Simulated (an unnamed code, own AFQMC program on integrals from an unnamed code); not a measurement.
# The gallium atom (doublet): quantum Monte Carlo beside coupled cluster, 6-31G, part 2 of 2

unnamed code, Gaussian basis, and an in-house AFQMC program on its integrals; all values are calculated; 6-31G, frozen cores. Earlier steps stand in the parts before.

## 10. B2PLYP (unrestricted)

Contents of in.yaml:

```yaml
crystal:
  periodic: [false, false, false]
  atoms:
    - {symbol: Ga, position_ang: [0.000000, 0.000000, 0.000000]}
basis:
  gaussian: {orbitals: 6-31G}
magnetization: {spin_polarized: true, initial_magnetization: 1}
hamiltonian: {xc: {name: B2PLYP}}
correlation: {electrons: outside_noble_gas}
```

The run is started by

```sh
> dft run in.yaml --threads 1 --pin off --events-out ev --progress --plain --max-ram 5632MiB --backend cpu
```

Log, cut to the lines that bear on the results:

```text
Functional definition: B2PLYP
  name "B2PLYP"
  cite "Grimme, J. Chem. Phys. 124, 034108 (2006) doi:10.1063/1.2148954"
  cite "Becke, Phys. Rev. A 38, 3098 (1988) doi:10.1103/PhysRevA.38.3098"
  cite "Lee, Yang & Parr, Phys. Rev. B 37, 785 (1988) doi:10.1103/PhysRevB.37.785"
[...]
198 factors; integrals over basis functions are off by at most 1.6e-4 eV
[...]
mean field -52355.90379995 eV, -1924.0439765421 hartree, gradient 2.5e-6 eV, S^2 0.750113; 0 other end points of the search recorded, 0 dependent functions left out
14 core orbitals not correlated: weight in the atoms' cores, before any rotation towards them, 1.000 or more for the frozen orbitals, at most 0.000 for the correlated occupied ones
reference -52355.90389396 eV, -1924.0439799969 hartree; 2, 1 occupied and 13, 14 virtual orbitals, 198 factors
second order -0.64018556 eV of doubles, -0.00000000 eV of singles
Total energy: -52356.07674406 eV, -1924.0503321209 hartree
```

It took 0.42 s on 1 thread of AMD EPYC 7R13 (Zen 3), shared host.

From the report: ⟨S²⟩ of the determinant 0.750 (pure doublet: 0.75).

## 11. Full CI (quartet)

Contents of in.yaml:

```yaml
crystal:
  periodic: [false, false, false]
  atoms:
    - {symbol: Ga, position_ang: [0.000000, 0.000000, 0.000000]}
basis:
  gaussian: {orbitals: 6-31G}
magnetization: {spin_polarized: false, initial_magnetization: 3}
correlation: {method: fci, electrons: outside_noble_gas}
```

The run is started by

```sh
> dft run in.yaml --threads 1 --pin off --events-out ev --progress --plain --max-ram 16896MiB --backend cuda --devices 0, --max-vram 18GiB
```

Log, cut to the lines that bear on the results:

```text
Functional definition: HF
  name "HF"
  cite "Fock, Z. Phys. 61, 126 (1930) doi:10.1007/BF01340294"
  parent pbe
[...]
247 factors; integrals over basis functions are off by at most 3.8e-8 eV
[...]
mean field -52321.66307432 eV, -1922.7856530843 hartree, gradient 2.5e-6 eV, S^2 3.750000; 3 other end points of the search recorded, 0 dependent functions left out
[...]
14 core orbitals not correlated: weight in the atoms' cores, before any rotation towards them, 1.000 or more for the frozen orbitals, at most 0.000 for the correlated occupied ones
reference -52321.66307432 eV, -1922.7856530843 hartree; 3, 0 occupied and 12, 15 virtual orbitals, 247 factors
state -52321.73045406 eV, -1922.7881292440 hartree
Total energy: -52321.73045406 eV, -1922.7881292440 hartree
```

Wall time 3.8 s (1 × NVIDIA H100 80GB HBM3 with 1 thread of AMD EPYC 7R13 (Zen 3), shared host).

From the report: 56 determinants, symmetry B2g.

## 12. Phaseless AFQMC, CISD trial on UHF

It reads the integrals that the CCSD(T) run on this determinant wrote.

The run is started by

```sh
> afqmc ham --method phaseless --trial cisd --walkers 4000 --populations 20 --least-time 60 --time-step 0.005 --steps-per-block 50 --equilibration-blocks 28 --max-blocks 4000 --target-error 7e-05 --factor-cut 1e-05 --start spin_pure --seed 8309 --release-times 0.24,0.5,1,1.5 --release-step 0.02 --release-every 3 --taylor-order 6
```

Log:

```text
orbitals 15  electrons 2 1  factors 86 of 198
reference energy -1922.89567005 Eh
CCSD correlation -0.02904955 Eh in 9 cycles, weight of the determinant in the CISD state 0.9581
energy of the start -1922.924716 Eh
 block  time / (1/Eh)  mean weight  energy / Eh
     1     0.250  1.0000  -1922.924718
     2     0.500  0.9999  -1922.924725
     3     0.750  1.0000  -1922.924734
     4     1.000  1.0000  -1922.924742
     5     1.250  1.0000  -1922.924749
     6     1.500  1.0001  -1922.924755
     7     1.750  1.0000  -1922.924763
     8     2.000  1.0000  -1922.924772
     9     2.250  1.0000  -1922.924777
    10     2.500  1.0000  -1922.924780
    11     2.750  0.9999  -1922.924779
    12     3.000  1.0000  -1922.924781
    13     3.250  1.0000  -1922.924789
    14     3.500  1.0001  -1922.924791
    15     3.750  0.9999  -1922.924799
    16     4.000  1.0000  -1922.924801
    17     4.250  1.0001  -1922.924800
    18     4.500  1.0000  -1922.924799
    19     4.750  1.0000  -1922.924802
    20     5.000  1.0000  -1922.924801
    21     5.250  1.0002  -1922.924812
    22     5.500  1.0000  -1922.924808
    23     5.750  1.0000  -1922.924815
    24     6.000  1.0001  -1922.924819
    25     6.250  1.0000  -1922.924828
    26     6.500  1.0000  -1922.924831
    27     6.750  1.0000  -1922.924828
    28     7.000  1.0000  -1922.924827
    29     7.250  1.0000  -1922.924817
    30     7.500  1.0000  -1922.924818
    31     7.750  1.0002  -1922.924825
    32     8.000  1.0000  -1922.924821
    33     8.250  1.0000  -1922.924819
    34     8.500  1.0000  -1922.924829
    35     8.750  1.0000  -1922.924833
    36     9.000  1.0001  -1922.924830
    37     9.250  1.0000  -1922.924815
    38     9.500  1.0000  -1922.924820
    39     9.750  1.0000  -1922.924822
    40    10.000  1.0001  -1922.924827
    41    10.250  1.0000  -1922.924825
    42    10.500  1.0000  -1922.924832
    43    10.750  1.0000  -1922.924823
    44    11.000  0.9999  -1922.924824
    45    11.250  1.0000  -1922.924816
    46    11.500  1.0000  -1922.924818
    47    11.750  1.0000  -1922.924825
    48    12.000  1.0000  -1922.924818
    49    12.250  1.0000  -1922.924814
    50    12.500  1.0001  -1922.924820
    51    12.750  0.9999  -1922.924826
    52    13.000  1.0000  -1922.924806
    53    13.250  1.0000  -1922.924802
    54    13.500  0.9999  -1922.924803
    55    13.750  1.0001  -1922.924804
    56    14.000  1.0000  -1922.924808
    57    14.250  1.0000  -1922.924808
    58    14.500  1.0000  -1922.924085
    59    14.750  1.0000  -1922.924811
    60    15.000  0.9999  -1922.924822
    61    15.250  1.0000  -1922.924821
    62    15.500  1.0000  -1922.924821
    63    15.750  1.0000  -1922.924812
    64    16.000  0.9999  -1922.924820
    65    16.250  1.0000  -1922.924817
    66    16.500  1.0000  -1922.924819
    67    16.750  1.0000  -1922.924814
    68    17.000  1.0000  -1922.924809
    69    17.250  1.0000  -1922.924807
    70    17.500  1.0000  -1922.924800
    71    17.750  1.0000  -1922.924803
    72    18.000  1.0001  -1922.924806
    73    18.250  1.0000  -1922.924807
    74    18.500  1.0000  -1922.924809
    75    18.750  1.0000  -1922.924804
    76    19.000  1.0001  -1922.924810
    77    19.250  1.0000  -1922.924806
    78    19.500  1.0001  -1922.924805
error from the spread of 20 populations
released: time / (1/Eh)  energy / Eh  error  mean overlap
  0.24  -1922.924815  0.000002  1.0000
  0.50  -1922.924809  0.000006  0.9991
  1.00  -1922.924817  0.000002  0.9980
  1.50  -1922.924824  0.000007  1.0000
energy -1922.924801 +/- 0.000014 Eh
```

Energy -52325.4495 ± 0.0004 eV. Caveats: constraint bias not in the error.

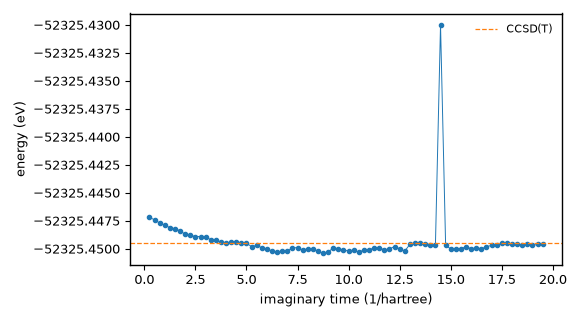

Block energies along the walk.

## 13. Phaseless AFQMC, single-determinant trial on UHF

It reads the integrals that the CCSD(T) run on this determinant wrote.

The run is started by

```sh
> afqmc ham --method phaseless --trial hf --walkers 4000 --populations 20 --least-time 40 --time-step 0.005 --steps-per-block 20 --equilibration-blocks 112 --max-blocks 4000 --target-error 0.00033 --factor-cut 1e-05 --start spin_pure --seed 2671 --taylor-order 6
```

Log:

```text
orbitals 15  electrons 2 1  factors 86 of 198
reference energy -1922.89567005 Eh
CCSD correlation -0.02904955 Eh in 9 cycles, weight of the determinant in the CISD state 0.9581
energy of the start -1922.895674 Eh
 block  time / (1/Eh)  mean weight  energy / Eh
     1     0.100  1.0000  -1922.898049
     2     0.200  1.0000  -1922.900182
     3     0.300  1.0002  -1922.902002
     4     0.400  1.0001  -1922.903710
     5     0.500  1.0001  -1922.905190
     6     0.600  1.0000  -1922.906603
     7     0.700  1.0000  -1922.907783
     8     0.800  1.0000  -1922.908895
     9     0.900  1.0001  -1922.909851
    10     1.000  1.0000  -1922.910792
    11     1.100  1.0001  -1922.911615
    16     1.600  1.0000  -1922.914769
    21     2.100  1.0001  -1922.917584
    26     2.600  1.0001  -1922.919735
    31     3.100  1.0000  -1922.920842
    36     3.600  1.0000  -1922.920318
    41     4.100  1.0000  -1922.921540
    46     4.600  1.0001  -1922.922081
    51     5.100  1.0000  -1922.922060
    56     5.600  0.9999  -1922.923210
    61     6.100  0.9999  -1922.923384
    66     6.600  0.9999  -1922.923413
    71     7.100  1.0000  -1922.923662
    76     7.600  1.0001  -1922.924068
    81     8.100  1.0000  -1922.924454
    86     8.600  1.0000  -1922.924011
    91     9.100  1.0000  -1922.923975
    96     9.600  1.0000  -1922.923409
   101    10.100  1.0000  -1922.924756
   106    10.600  0.9999  -1922.923745
   111    11.100  1.0000  -1922.924275
   116    11.600  1.0000  -1922.924024
   121    12.100  1.0000  -1922.924049
   126    12.600  0.9998  -1922.924537
   131    13.100  1.0000  -1922.924599
   136    13.600  1.0000  -1922.924304
   141    14.100  0.9998  -1922.925615
   146    14.600  0.9999  -1922.925103
   151    15.100  0.9999  -1922.924596
   156    15.600  1.0000  -1922.924644
   161    16.100  1.0000  -1922.924159
   166    16.600  1.0000  -1922.923822
   171    17.100  1.0000  -1922.924268
   176    17.600  1.0001  -1922.923552
   181    18.100  1.0000  -1922.923304
   186    18.600  1.0001  -1922.923931
   191    19.100  1.0000  -1922.924128
   196    19.600  1.0000  -1922.923557
   201    20.100  1.0000  -1922.922880
   206    20.600  1.0001  -1922.924618
   211    21.100  1.0000  -1922.923835
   216    21.600  1.0001  -1922.922401
   221    22.100  1.0000  -1922.923276
error from the spread of 20 populations
energy -1922.924047 +/- 0.000329 Eh
```

Energy -52325.4290 ± 0.0089 eV. Caveats: constraint bias not in the error.

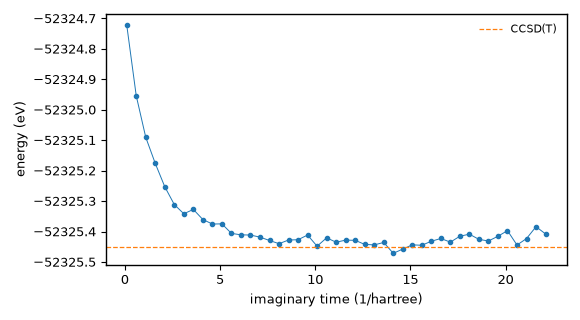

Block energies along the walk.

## 14. Free-projection AFQMC, CISD trial on UHF

It reads the integrals that the CCSD(T) run on this determinant wrote.

The run is started by

```sh
> afqmc ham --method free --trial cisd --walkers 4000 --time-step 0.03 --max-blocks 4000 --target-error 0.00013 --factor-cut 1e-05 --seed 8372 --times 0,0.3,0.6,1.2,1.8,2.4,3.6,4.8,6 --taylor-order 8
```

Log:

```text
orbitals 15  electrons 2 1  factors 86 of 198
reference energy -1922.89567005 Eh
CCSD correlation -0.02904955 Eh in 9 cycles, weight of the determinant in the CISD state 0.9581
repeat  energy at the last time / Eh  error
    10  -1922.924823  0.000001
    20  -1922.924823  0.000001
    30  -1922.924824  0.000001
time / (1/Eh)  energy / Eh  error  mean overlap
  0.00  -1922.924714  0.000000  1.0437
  0.30  -1922.924755  0.000000  1.0433
  0.60  -1922.924775  0.000000  1.0433
  1.20  -1922.924799  0.000001  1.0422
  1.80  -1922.924810  0.000001  1.0424
  2.40  -1922.924816  0.000001  1.0420
  3.60  -1922.924821  0.000001  1.0420
  4.80  -1922.924824  0.000001  1.0409
  6.00  -1922.924824  0.000001  1.0407
energy -1922.924824 +/- 0.000001 Eh
```

Energy -52325.4501 ± 0.0000 eV. Caveats: remainder of the start not in the error.

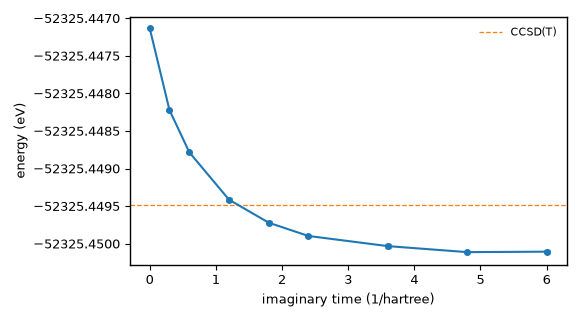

Energy against projection time, with error bars.

## 15. All levels side by side

The full CI on restricted orbitals is not used as the yardstick for these unrestricted rows.

On the UHF determinant, counted from CCSD(T) (a yardstick, not exact):

```csv
level,energy (eV),from CCSD(T) (meV),statistical error (meV)
HF,-52324.6568,+792.7,
MP2,-52325.1494,+300.1,
CCSD,-52325.4473,+2.2,
CCSD(T),-52325.4495,0.0,
"Phaseless AFQMC, CISD trial, step 0.005, 4000 walkers",-52325.4495,0.0,0.4
"Phaseless AFQMC, single-determinant trial, step 0.005, 4000 walkers",-52325.4290,+20.5,8.9
"Free-projection AFQMC, CISD trial, step 0.03, 4000 walkers",-52325.4501,-0.6,0.0
```

The functionals' totals stand on their own zeros and serve differences with other points: PBE -52359.010 eV; r2SCAN -52366.367 eV; PBE0 -52360.314 eV; B3LYP -52368.605 eV; wB97M-V -52364.426 eV; B2PLYP -52356.077 eV.

## 16. Outcome

The summary covers parts 1 to 2.

| quantity | value |
| --- | --- |
| Phaseless AFQMC, CISD trial on UHF from CCSD(T) | 0.0 ± 0.4 meV |
| Phaseless AFQMC, single-determinant trial on UHF from CCSD(T) | +20.5 ± 8.9 meV |
| Free-projection AFQMC, CISD trial on UHF from CCSD(T) | -0.6 ± 0.0 meV |

**Reading.** On UHF the phaseless walk with the CISD trial lies 0.0 meV from CCSD(T), within three error bars. Free projection has no constraint; at the last time it gives -0.6 ± 0.0 meV, and from a start that isn't spin pure other spins can mix in. Error bars are statistical and leave out the constraint, the time step and what remains of the start.
